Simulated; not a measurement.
# Mo3As: one candidate of a structure search, part 2 of 4

Aim: relax a trial structure of Mo3As and see where it ends.

DFT PBE, scalar-relativistic, plane waves, PAW. The steps go on from the part before.

## 3. Coarse relaxation

input.yaml reads:

```yaml
crystal:
  lattice:
    - [5.95125043, 0.0, 0.0]
    - [-2.97562522, 5.15393406, 0.0]
    - [0.0, 0.0, 5.50769477]
  atoms:
    - { symbol: Mo, position: [0.68588656, 0.0, 0.75] }
    - { symbol: Mo, position: [0.68588656, 0.68588656, 0.25] }
    - { symbol: Mo, position: [0.31411344, 0.0, 0.25] }
    - { symbol: Mo, position: [0.31411344, 0.31411344, 0.75] }
    - { symbol: Mo, position: [0.0, 0.68588656, 0.75] }
    - { symbol: Mo, position: [0.0, 0.31411344, 0.25] }
    - { symbol: As, position: [0.0, 0.0, 0.5] }
    - { symbol: As, position: [0.0, 0.0, 0.0] }
basis:
  ecutwfc: 420
kpoints:
  mp_grid: { grid: [3, 3, 4] }
hamiltonian:
  xc: pbe
scf:
  occupations: { method: gaussian, width: 0.1 }
  lower_state_search: "off"
output:
  forces: true
  stress: true
  eigenvalues: true
relax:
  adjacent_minimum: "off"
  f_tol: 0.04
  max_steps: 70
  cell: { stress_tol: 0.4 }
```

Launch:

```bash
dft run input.yaml --threads 1 --pin off --max-ram 2560MiB --backend cpu --events-out ev --progress --plain --runs-dir out
```

What it wrote:

```text
Warning: RAYON_NUM_THREADS=1 ignored (pool sized by the plan → 1); use --threads N
Engine: dft, aarch64-unknown-linux-gnu
Pseudopotentials: kind: paw
Pseudopotential: Mo, paw, valence charge 14, recommended cutoff 420 eV (normal), Mo.paw
Pseudopotential: As, paw, valence charge 15, recommended cutoff 420 eV (normal), As.paw
Functional definition: PBE
  parameter kappa = 0.804
  parameter beta = 0.06672455060314922
  exchange = pbe_x(kappa = kappa, mu = beta*pi^2/3)
  correlation = pbe_c(beta = beta)
Crystal: 8 atoms, lattice volume = 168.934 Å³
Basis set: ecut = 420 eV, 3295 PW (Γ), exchange–correlation on 80×80×80 points (8 copies of the dense FFT grid, shifted against one another)
Bands: 69, of which v1, the nominal top of the filled ones, is band 57 counted from 1 (56 counted from 0)
Symmetry: 24 space group operations
Space group: P63/mcm (ITA 193), of the structure as read, at distance tolerance 5.5e-5 Å
k-points: 9 of 36
Non-local potential: Mo, projectors of the file, l = 0: 3, l = 1: 2, l = 2: 2, l = 3: 1
Non-local potential: As, projectors of the file, l = 0: 2, l = 1: 2, l = 2: 3, l = 3: 1
PAW form: soft (Blöchl's): semilocal exchange-correlation on the pseudo side does not see the compensation charge
PAW one-centre angular grid: Mo, 590 points (default); XC on 64 Gauss nodes
PAW one-centre angular grid: As, 590 points (default); XC on 64 Gauss nodes
Initial density: superposition of atomic densities (neutral atoms: chi_scale 0, normalization atom), corrected by the library's trained network
Initial wavefunctions: pseudopotential atomic-orbital guess
Functional: x = pbe(κ = 0.804, μ = 0.2195149727645171), c = pbe(β = 0.06672455060314922)
SCF iter   1: F=—  HF=-39434.446151 eV  |F-HF|=—  |Δ(HF+E_count)|=         —  Δρ=5.71e-3  dr2=1.19e-1  ethr=1.77e-3  ⟨swp⟩=5.3  Hψ=2062  notcnv=0
preconditioner: auto → Kerker (q_TF=auto, 2.555 Å⁻¹)  [metal: Δε(μ)=0.081 eV  Ē_g=4.334 eV  σ=0.100 eV  W_gap=0.40  n_scr=46 (ndim 8)  ℏωp=19.4 eV  f_vac=0.000  D(μ)=9.46/eV (n_scr^D=82)]
SCF iter   2: F=—  HF=-39434.437916 eV  |F-HF|=—  |Δ(HF+E_count)|=   8.23e-3  Δρ=3.49e-3  dr2=4.94e-2  ethr=1.05e-4  ⟨swp⟩=1.0  Hψ=720  notcnv=0
SCF iter   3: F=—  HF=-39434.430607 eV  |F-HF|=—  |Δ(HF+E_count)|=   7.31e-3  Δρ=5.83e-4  dr2=9.17e-4  ethr=4.33e-5  ⟨swp⟩=2.0  Hψ=792  notcnv=0
SCF iter   4: F=—  HF=-39434.430463 eV  |F-HF|=—  |Δ(HF+E_count)|=   1.44e-4  Δρ=2.26e-4  dr2=1.27e-4  ethr=8.05e-7  ⟨swp⟩=2.0  Hψ=1060  notcnv=0
SCF iter   5: F=—  HF=-39434.430362 eV  |F-HF|=—  |Δ(HF+E_count)|=   1.01e-4  Δρ=1.03e-4  dr2=1.75e-5  ethr=1.11e-7  ⟨swp⟩=2.0  Hψ=1043  notcnv=0
SCF iter   6: F=—  HF=-39434.430348 eV  |F-HF|=—  |Δ(HF+E_count)|=   1.39e-5  Δρ=3.20e-5  dr2=1.85e-6  ethr=1.54e-8  ⟨swp⟩=3.0  Hψ=1177  notcnv=0
SCF iter   7: F=—  HF=-39434.430348 eV  |F-HF|=—  |Δ(HF+E_count)|=   1.57e-7  Δρ=1.02e-5  dr2=1.61e-7  ethr=1.62e-9  ⟨swp⟩=2.0  Hψ=803  notcnv=0
SCF iter   8: F=-39434.430348 eV  HF=-39434.430348 eV  |F-HF|=3.09e-9  |Δ(HF+E_count)|=   3.10e-8  Δρ=2.36e-6  dr2=8.89e-9  ethr=8.77e-11  ⟨swp⟩=8.8  Hψ=2102  notcnv=0
SCF 1 converged in 8 iterations: F = -39434.430348 eV  dr2 = 8.89e-9
relax step   1: F+E_penalty+E_count = -39434.43034810 eV  Δ(F+E_penalty+E_count) = +0.000e0 eV  max|allowed force component| = 4.840e0 eV/Å  Δτ_max = 0.0000 Å  P = -2.036 GPa  Ω = 168.934 Å³  (8 SCF iters, dr2 threshold 1.00e-7 eV, accepted)
Crystal: 8 atoms, lattice volume = 155.406 Å³
Basis set: ecut = 420 eV, 3067 PW (Γ), exchange–correlation on 80×80×80 points (8 copies of the dense FFT grid, shifted against one another)
Initial density: handed on by an earlier stage of this run
Initial wavefunctions: those handed on with the density
iter 1 solved again at ethr=5.02e-4 eV; its pass at ethr=3.10e-3 eV (dr2=5.73e-1 eV) is discarded
SCF iter   1: F=—  HF=-39439.614479 eV  |F-HF|=—  |Δ(HF+E_count)|=         —  Δρ=1.94e-2  dr2=5.79e-1  ethr=5.02e-4  ⟨swp⟩=1.0  Hψ=2807  notcnv=0
preconditioner: auto → Kerker (q_TF=auto, 2.591 Å⁻¹)  [metal: Δε(μ)=0.065 eV  Ē_g=4.438 eV  σ=0.100 eV  W_gap=0.34  n_scr=46 (ndim 8)  ℏωp=20.2 eV  f_vac=0.000  D(μ)=9.25/eV (n_scr^D=82)]
SCF iter   2: F=—  HF=-39439.528280 eV  |F-HF|=—  |Δ(HF+E_count)|=   8.62e-2  Δρ=1.16e-2  dr2=2.36e-1  ethr=5.02e-4  ⟨swp⟩=1.0  Hψ=621  notcnv=0
SCF iter   3: F=—  HF=-39439.485048 eV  |F-HF|=—  |Δ(HF+E_count)|=   4.32e-2  Δρ=2.29e-3  dr2=1.97e-2  ethr=2.07e-4  ⟨swp⟩=2.0  Hψ=1155  notcnv=0
SCF iter   4: F=—  HF=-39439.476638 eV  |F-HF|=—  |Δ(HF+E_count)|=   8.41e-3  Δρ=1.20e-3  dr2=2.94e-3  ethr=1.73e-5  ⟨swp⟩=2.0  Hψ=1076  notcnv=0
SCF iter   5: F=—  HF=-39439.476195 eV  |F-HF|=—  |Δ(HF+E_count)|=   4.43e-4  Δρ=2.53e-4  dr2=1.36e-4  ethr=2.58e-6  ⟨swp⟩=2.0  Hψ=793  notcnv=0
SCF iter   6: F=—  HF=-39439.476169 eV  |F-HF|=—  |Δ(HF+E_count)|=   2.56e-5  Δρ=7.03e-5  dr2=1.07e-5  ethr=1.19e-7  ⟨swp⟩=2.0  Hψ=750  notcnv=0
SCF iter   7: F=-39439.476168 eV  HF=-39439.476168 eV  |F-HF|=1.91e-8  |Δ(HF+E_count)|=   1.22e-6  Δρ=1.26e-5  dr2=1.74e-7  ethr=7.02e-10  ⟨swp⟩=7.4  Hψ=2796  notcnv=0
SCF 2 converged in 7 iterations: F = -39439.476168 eV  dr2 = 1.74e-7
relax step   2: F+E_penalty+E_count = -39439.47616788 eV  Δ(F+E_penalty+E_count) = -5.046e0 eV  max|allowed force component| = 2.509e0 eV/Å  Δτ_max = 0.1945 Å  P = -11.311 GPa  Ω = 155.406 Å³  energy of the carried Pulay correction = +2.492e-3 eV  (7 SCF iters, dr2 threshold 8.00e-7 eV, accepted)
Crystal: 8 atoms, lattice volume = 135.298 Å³
Basis set: ecut = 420 eV, 2651 PW (Γ), exchange–correlation on 80×80×80 points (8 copies of the dense FFT grid, shifted against one another)
iter 1 solved again at ethr=4.14e-4 eV; its pass at ethr=3.10e-3 eV (dr2=4.72e-1 eV) is discarded
SCF iter   1: F=—  HF=-39442.775984 eV  |F-HF|=—  |Δ(HF+E_count)|=         —  Δρ=2.13e-2  dr2=4.74e-1  ethr=4.14e-4  ⟨swp⟩=1.0  Hψ=2963  notcnv=0
preconditioner: auto → Kerker (q_TF=auto, 2.652 Å⁻¹)  [metal: Δε(μ)=0.094 eV  Ē_g=4.924 eV  σ=0.100 eV  W_gap=0.49  n_scr=40 (ndim 8)  ℏωp=21.7 eV  f_vac=0.000  D(μ)=11.94/eV (n_scr^D=144)]
SCF iter   2: F=—  HF=-39442.714072 eV  |F-HF|=—  |Δ(HF+E_count)|=   6.19e-2  Δρ=1.27e-2  dr2=1.83e-1  ethr=4.14e-4  ⟨swp⟩=1.0  Hψ=621  notcnv=0
preconditioner: auto → Resta (q_TF=auto, 2.652 Å⁻¹)  ε∞=20.2  [insulator: Δε(μ)=0.097 eV  Ē_g=4.940 eV  σ=0.100 eV  W_gap=0.51  n_scr=40 (ndim 8)  ℏωp=21.7 eV  f_vac=0.000  D(μ)=11.83/eV (n_scr^D=144)  ε∞_Penn≈20.2]
SCF iter   3: F=—  HF=-39442.682134 eV  |F-HF|=—  |Δ(HF+E_count)|=   3.19e-2  Δρ=1.82e-3  dr2=7.18e-3  ethr=1.60e-4  ⟨swp⟩=2.0  Hψ=1060  notcnv=0
SCF iter   4: F=—  HF=-39442.679040 eV  |F-HF|=—  |Δ(HF+E_count)|=   3.09e-3  Δρ=9.03e-4  dr2=8.50e-4  ethr=6.30e-6  ⟨swp⟩=2.0  Hψ=1093  notcnv=0  defer=1
SCF iter   5: F=—  HF=-39442.678896 eV  |F-HF|=—  |Δ(HF+E_count)|=   1.44e-4  Δρ=1.60e-4  dr2=3.40e-5  ethr=7.45e-7  ⟨swp⟩=2.0  Hψ=1064  notcnv=0  defer=1
SCF iter   6: F=—  HF=-39442.678897 eV  |F-HF|=—  |Δ(HF+E_count)|=   9.12e-7  Δρ=3.43e-5  dr2=1.86e-6  ethr=2.98e-8  ⟨swp⟩=2.0  Hψ=764  notcnv=0  defer=1
SCF iter   7: F=-39442.678896 eV  HF=-39442.678896 eV  |F-HF|=1.46e-8  |Δ(HF+E_count)|=   3.18e-7  Δρ=6.76e-6  dr2=4.87e-8  ethr=7.02e-10  ⟨swp⟩=7.0  Hψ=2273  notcnv=0
SCF 3 converged in 7 iterations: F = -39442.678896 eV  dr2 = 4.87e-8
relax step   3: F+E_penalty+E_count = -39442.67889624 eV  Δ(F+E_penalty+E_count) = -3.203e0 eV  max|allowed force component| = 2.021e0 eV/Å  Δτ_max = 0.1821 Å  P = -2.177 GPa  Ω = 135.298 Å³  energy of the carried Pulay correction = +6.606e-3 eV  (7 SCF iters, dr2 threshold 8.00e-7 eV, accepted)
[... 12 lines left out ...]
relax step   4: F+E_penalty+E_count = -39443.43373045 eV  Δ(F+E_penalty+E_count) = -7.548e-1 eV  max|allowed force component| = 3.439e-1 eV/Å  Δτ_max = 0.1949 Å  P = +16.493 GPa  Ω = 120.818 Å³  energy of the carried Pulay correction = +9.925e-3 eV  (7 SCF iters, dr2 threshold 8.00e-7 eV, accepted)
[... 11 lines left out ...]
relax step   5: F+E_penalty+E_count = -39443.78765817 eV  Δ(F+E_penalty+E_count) = -3.539e-1 eV  max|allowed force component| = 7.701e-1 eV/Å  Δτ_max = 0.0641 Å  P = +1.809 GPa  Ω = 129.153 Å³  energy of the carried Pulay correction = +7.975e-3 eV  (6 SCF iters, dr2 threshold 8.00e-7 eV, accepted)
[... 11 lines left out ...]
relax step   6: F+E_penalty+E_count = -39443.86689204 eV  Δ(F+E_penalty+E_count) = -7.923e-2 eV  max|allowed force component| = 3.466e-1 eV/Å  Δτ_max = 0.0602 Å  P = -1.390 GPa  Ω = 130.668 Å³  energy of the carried Pulay correction = +7.632e-3 eV  (6 SCF iters, dr2 threshold 8.00e-7 eV, accepted)
[... 13 lines left out ...]
relax step   7: F+E_penalty+E_count = -39443.89610523 eV  Δ(F+E_penalty+E_count) = -2.921e-2 eV  max|allowed force component| = 7.365e-2 eV/Å  Δτ_max = 0.0233 Å  P = -0.041 GPa  Ω = 129.940 Å³  energy of the carried Pulay correction = +7.797e-3 eV  (6 SCF iters, dr2 threshold 8.00e-7 eV, accepted)
[... 11 lines left out ...]
relax step   8: F+E_penalty+E_count = -39443.90150140 eV  Δ(F+E_penalty+E_count) = -5.396e-3 eV  max|allowed force component| = 1.751e-2 eV/Å  Δτ_max = 0.0025 Å  P = +0.083 GPa  Ω = 129.884 Å³  energy of the carried Pulay correction = +7.809e-3 eV  (6 SCF iters, dr2 threshold 8.00e-7 eV, accepted)
Basis set: ecut = 420 eV, 2531 PW (Γ), exchange–correlation on 80×80×72 points (8 copies of the dense FFT grid, shifted against one another)
Initial wavefunctions: pseudopotential atomic-orbital guess (no wavefunctions were taken with the density)
iter 1 solved again at ethr=5.91e-8 eV; its pass at ethr=3.10e-3 eV (dr2=6.74e-5 eV) is discarded
SCF iter   1: F=—  HF=-39443.895176 eV  |F-HF|=—  |Δ(HF+E_count)|=         —  Δρ=3.89e-4  dr2=2.46e-5  ethr=5.91e-8  ⟨swp⟩=2.8  Hψ=3646  notcnv=0
preconditioner: auto → Resta (q_TF=auto, 2.670 Å⁻¹)  ε∞=19.7  [insulator: Δε(μ)=0.200 eV  Ē_g=5.114 eV  σ=0.100 eV  W_gap=0.84  n_scr=40 (ndim 8)  ℏωp=22.1 eV  f_vac=0.000  D(μ)=3.01/eV (n_scr^D=20)  ε∞_Penn≈19.7]
SCF iter   2: F=—  HF=-39443.895207 eV  |F-HF|=—  |Δ(HF+E_count)|=   3.08e-5  Δρ=2.07e-4  dr2=7.37e-6  ethr=2.16e-8  ⟨swp⟩=2.0  Hψ=711  notcnv=0
SCF iter   3: F=—  HF=-39443.895212 eV  |F-HF|=—  |Δ(HF+E_count)|=   5.22e-6  Δρ=4.12e-5  dr2=2.98e-7  ethr=6.47e-9  ⟨swp⟩=2.1  Hψ=996  notcnv=0
SCF iter   4: F=—  HF=-39443.895213 eV  |F-HF|=—  |Δ(HF+E_count)|=   2.30e-7  Δρ=6.49e-6  dr2=2.43e-8  ethr=2.61e-10  ⟨swp⟩=2.0  Hψ=1136  notcnv=0
iter 5 did not close the SCF: its close was put off for the readings that it lacked (scf_convergence_deferred on its scf_iter line)
SCF iter   5: F=-39443.895213 eV  HF=-39443.895213 eV  |F-HF|=4.22e-10  |Δ(HF+E_count)|=   3.30e-9  Δρ=1.14e-6  dr2=1.09e-9  ethr=2.13e-11  ⟨swp⟩=2.2  Hψ=984  notcnv=0
SCF iter   6: F=-39443.895213 eV  HF=-39443.895213 eV  |F-HF|=1.46e-11  |Δ(HF+E_count)|=  2.33e-10  Δρ=1.13e-7  dr2=1.33e-11  ethr=1.00e-12  ⟨swp⟩=2.0  Hψ=2026  notcnv=0
SCF 9 converged in 6 iterations: F = -39443.895213 eV  dr2 = 1.33e-11
relax step   9: F+E_penalty+E_count = -39443.89521258 eV  Δ(F+E_penalty+E_count) = +6.289e-3 eV  max|allowed force component| = 1.760e-2 eV/Å  Δτ_max = 0.0000 Å  P = +0.067 GPa  Ω = 129.884 Å³  stress off target by 1.89e-1 GPa  SCF on the basis re-selected at this cell (its energy is not comparable with the rows above)  (6 SCF iters)
basis re-selected at this cell: Δ(F+E_penalty+E_count) = +6.289e-3 eV, ΔP = -0.016 GPa vs the last step (what re-selecting the basis moved, of the pressure what is left beyond the Pulay correction that the steps carried, after the strain that the cell walked since its last selection, with what the two solves' SCF thresholds leave and, on support functions, any second-order correction that the steps lacked; it is no measure of the basis error at this ecutwfc). The dense FFT grid was sized anew with the basis: this SCF ran on 40×40×36 points, the steps before it on 40×40×40, so part of this shift can come from that change (see relax.cell in the input reference). This SCF's stress stands 1.89e-1 GPa from its target on what of the cell is left free (relax.cell.stress_tol is 4.00e-1 GPa) and its largest allowed force component is 1.76e-2 eV/Å (relax.f_tol is 4.00e-2 eV/Å): within both
SCF converged after 6 iterations
Free energy (F): -39443.895213 eV
Harris-Foulkes:  -39443.895213 eV  (|F-HF|=1.46e-11)
Internal energy: -39443.880134 eV  (E = F + TS)
E sigma→0 (E₀):  -39443.887674 eV
Entropy (-TS):   -0.015078 eV (-1.885 meV/atom)
Fermi energy:    18.956290 eV
--- Per-component energies (eV) ---
  E_band       = -722.803234
  E_kinetic    = 2859.386874
  E_local      = -7948.736922  (includes V_loc(G=0)·N_el)
  E_nonlocal   = -473.935474
  E_hartree    = 3389.981333
  E_xc         = -1259.432250
  E_vxc        = -1532.976341  (∫ρ·V_xc dr)
  E_paw        = -22882.816616  (= ΣΔE_a)
  E_vpaw       = -406.504263  (= ΣTr[D̂ρ^β])
  E_aug_tail   = 0.000249  (compensation charges beyond the density's cutoff)
  E_ewald      = -13128.327329
  E_smearing   = -0.015078  (= −TS)
  E_closure    = -0.000000  (closes the sum)
  Σ components = -39443.895213   (vs F -39443.895213, Δ=0.00e0)
--- Forces (eV/Å), atoms counted from 1 ---
  atom   1  Mo    -0.01759685    -0.00000000     0.00000000
  atom   2  Mo    -0.00879843    -0.01523932     0.00000000
  atom   3  Mo     0.01759685     0.00000000    -0.00000000
  atom   4  Mo     0.00879843     0.01523932    -0.00000000
  atom   5  Mo     0.00879843    -0.01523932    -0.00000000
  atom   6  Mo    -0.00879843     0.01523932     0.00000000
  atom   7  As    -0.00000000     0.00000000     0.00000000
  atom   8  As    -0.00000000     0.00000000    -0.00000000
  max |Σ_I F_I| component: 2.60e-17 eV/Å
--- Stress (GPa, compression-positive) ---
        0.189173      -0.000000       0.000000
       -0.000000       0.189173      -0.000000
        0.000000      -0.000000      -0.178331
  P = ⅓ Tr σ = 0.0667 GPa (0.667 kbar)
--- Band table (eV; the first three rows and the last of 9) ---
  k-point 0: bands = ["-41.9835", "-41.8698", "-41.8698", "-41.8588", "-41.7721", "-41.7721", "-17.6112", "-17.5743", "-17.5743", "-17.4820", "-17.4820", "-17.4429", "-17.4244", "-17.4244", "-17.4157", "-17.4157", "-16.5041", "-16.4233", "-16.2720", "-16.2720", "-16.2355", "-16.2056", "-16.2056", "-16.1177", "-16.1177", "-15.9611", "-15.8565", "-15.6263", "-15.6263", "-15.6152", "-15.6152", "-15.6042", "-15.5956", "-15.5956", "4.5531", "8.9060", "10.8810", "13.8637", "13.8637", "13.8901", "14.1096", "14.1096", "14.6040", "15.6829", "15.6829", "16.2475", "16.6214", "17.5624", "17.5624", "17.7296", "17.7296", "18.1085", "18.3608", "18.3608", "18.4350", "18.5065", "18.5065", "19.2003", "19.2003", "19.7132", "19.9069", "19.9069", "20.0026", "20.0026", "20.1013", "20.3263", "21.0792", "21.1771", "22.2828"]
  k-point 1: bands = ["-41.9654", "-41.8773", "-41.8556", "-41.8556", "-41.7866", "-41.7866", "-17.5859", "-17.5599", "-17.5599", "-17.4933", "-17.4933", "-17.4664", "-17.4226", "-17.4226", "-17.4167", "-17.4167", "-16.3962", "-16.3942", "-16.3309", "-16.3309", "-16.2634", "-16.1762", "-16.1762", "-16.0424", "-16.0424", "-15.9818", "-15.8555", "-15.7054", "-15.6778", "-15.6778", "-15.6195", "-15.6195", "-15.5893", "-15.5893", "4.8935", "7.4457", "12.9082", "13.7926", "13.7926", "13.9001", "13.9001", "14.2625", "14.9942", "15.9917", "15.9917", "16.0181", "16.5672", "17.4459", "17.4745", "17.4745", "17.6167", "17.6167", "17.6654", "18.0542", "18.0542", "18.8024", "18.8024", "19.0556", "19.1411", "19.1411", "19.9256", "20.0246", "20.2635", "20.2635", "20.2957", "20.2957", "20.9117", "21.5657", "22.1869"]
  k-point 2: bands = ["-41.9216", "-41.9216", "-41.8212", "-41.8212", "-41.8212", "-41.8212", "-17.5254", "-17.5254", "-17.5253", "-17.5253", "-17.5253", "-17.5253", "-17.4191", "-17.4191", "-17.4191", "-17.4191", "-16.3303", "-16.3303", "-16.2865", "-16.2865", "-16.2865", "-16.2865", "-16.1395", "-16.1395", "-15.8344", "-15.8344", "-15.8302", "-15.8302", "-15.8302", "-15.8302", "-15.6031", "-15.6031", "-15.6031", "-15.6031", "5.8840", "5.8840", "13.7302", "13.7302", "13.7302", "13.7302", "15.1670", "15.1670", "15.9481", "15.9481", "16.0714", "16.0714", "16.6010", "16.6010", "16.6010", "16.6010", "17.0431", "17.0431", "18.0713", "18.0713", "18.0713", "18.0713", "18.8561", "18.8561", "18.8561", "18.8561", "19.8778", "19.8778", "20.6102", "20.6102", "20.6102", "20.6102", "21.2924", "21.2924", "22.3805"]
  k-point 8: bands = ["-41.8709", "-41.8709", "-41.8709", "-41.8709", "-41.8226", "-41.8226", "-17.5254", "-17.5254", "-17.5254", "-17.5254", "-17.5249", "-17.5249", "-17.4220", "-17.4220", "-17.4220", "-17.4220", "-16.2565", "-16.2565", "-16.2517", "-16.2517", "-16.2517", "-16.2517", "-15.9649", "-15.9649", "-15.9649", "-15.9649", "-15.8268", "-15.8268", "-15.7628", "-15.7628", "-15.7628", "-15.7628", "-15.7104", "-15.7104", "6.0908", "6.0908", "13.3153", "13.3153", "13.3153", "13.3153", "14.9914", "14.9914", "15.6441", "15.6441", "15.6441", "15.6441", "16.5941", "16.5941", "16.5941", "16.5941", "17.9567", "17.9567", "18.4223", "18.4223", "19.2534", "19.2534", "19.2534", "19.2534", "19.5741", "19.5741", "19.8905", "19.8905", "19.8905", "19.8905", "20.4024", "20.4024", "21.1633", "21.1633", "21.1633"]
--- Relaxed structure (8 steps of the walk, 8 accepted, 1 SCFs on fresh bases) ---
  F+E_penalty+E_count = -39443.89521258 eV   max|allowed force component| = 1.760e-2 eV/Å   (the final SCF, on the basis selected at the relaxed cell)
  cell:  # Å, volume = 129.8842 Å³
    - [5.431090315604582, 2.6344393733759914e-9, 0.0]
    - [-2.715545160083782, 4.703462182243992, 0.0]
    - [0.0, 0.0, 5.084540751221212]
  atoms:
    - { symbol: Mo, position: [0.5939789153463878, 1.3345285894086441e-17, 0.7499999999999998] }
    - { symbol: Mo, position: [0.5939789153463878, 0.5939789153463877, 0.24999999999999997] }
    - { symbol: Mo, position: [0.4060210846536121, -5.940473256075617e-18, 0.24999999999999997] }
    - { symbol: Mo, position: [0.4060210846536122, 0.4060210846536123, 0.7499999999999998] }
    - { symbol: Mo, position: [0.0, 0.5939789153463877, 0.7499999999999998] }
    - { symbol: Mo, position: [-2.7755575615628914e-17, 0.4060210846536122, 0.24999999999999997] }
    - { symbol: As, position: [2.6527976719369743e-18, 3.702406359387573e-18, 0.49999999999999994] }
    - { symbol: As, position: [2.652797671936974e-18, 3.702406359387575e-18, 4.370998268816636e-35] }
```

Run time: 67 s. Hardware: 1 thread of Arm Neoverse V1, shared host; peak memory 0.45 GiB.

Step by step:

| step | energy from step 1 (eV/cell) | largest force component (eV/Å) | pressure (GPa) | volume (Å³) |
| --- | --- | --- | --- | --- |
| 1 | 0.0000 | 4.8397 | -2.04 | 168.93 |
| 2 | -5.0458 | 2.5092 | -11.31 | 155.41 |
| 3 | -8.2485 | 2.0211 | -2.18 | 135.30 |
| 4 | -9.0034 | 0.3439 | 16.49 | 120.82 |
| 5 | -9.3573 | 0.7701 | 1.81 | 129.15 |
| 6 | -9.4365 | 0.3466 | -1.39 | 130.67 |
| 7 | -9.4658 | 0.0737 | -0.04 | 129.94 |
| 8 | -9.4712 | 0.0175 | 0.08 | 129.88 |
| 9 | -9.4649 | 0.0176 | 0.07 | 129.88 |

Step 1 is the start. Step 9 repeats the geometry before it on a plane-wave basis chosen anew for that cell, so its energy need not be comparable with the rows above.

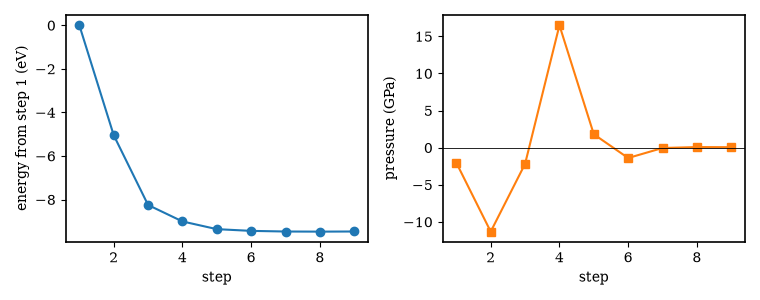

Energy and pressure along the relaxation.

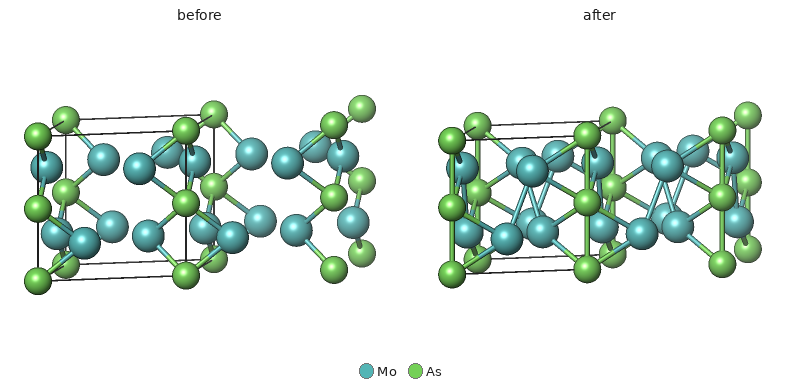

Before and after, at one scale.

|  | before | after | change |
| --- | --- | --- | --- |
| a (Å) | 5.951 | 5.431 | -8.7 % |
| b (Å) | 5.951 | 5.431 | -8.7 % |
| c (Å) | 5.508 | 5.085 | -7.7 % |
| volume (Å³/atom) | 21.12 | 16.24 | -23.1 % |
| shortest distance (Å) | 2.322 | 2.542 | +9.5 % |
| space group (0.01 Å) | P6_3/mcm | P6_3/mcm | same |

The run keeps the 24 symmetry operations of the start, so it could not have lowered the symmetry.

[end of part 2 of 4]
